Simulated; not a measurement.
# Soft modes of SnTe

SnTe in the cubic space group Fm3̄m, a = 6.372 Å. The plot shows phonons computed with r²SCAN from force constants that density-functional perturbation theory gave on 4 × 4 × 4 wavevectors (a plane-wave cutoff of 500 eV and 12 × 12 × 12 k-points), at the computed lattice constants.

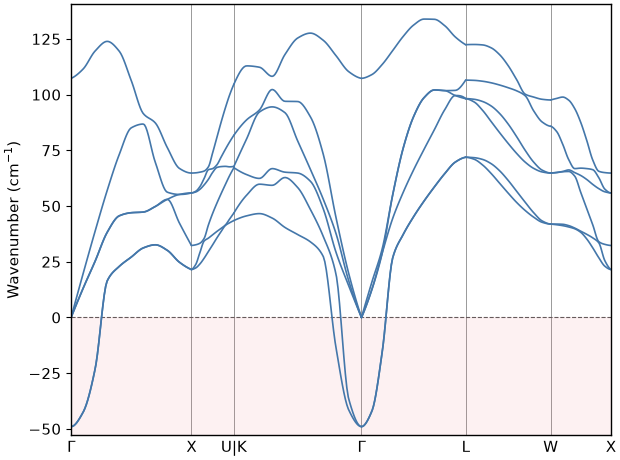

Imaginary frequencies are drawn below zero, as usual. Two branches dip below zero; the softest mode has 49.0i cm⁻¹, at Γ. A static lattice of this kind isn't a minimum of the energy with r²SCAN: displacing the atoms along the softest mode lowers it. Whether the structure survives at higher temperature isn't settled by this: that takes anharmonic calculations.

The lowest polar modes of SnTe at the zone centre depend strongly on volume, functional and k-points, so their values here are no measure of the real ones.

Cost of the run (DFPT phonons, r2SCAN, SnTe, 2 atoms, k-mesh 12×12×12, cutoff 500 eV, q-mesh 4×4×4): 57 min of wall time on 4 threads of Arm Neoverse V1, shared host.
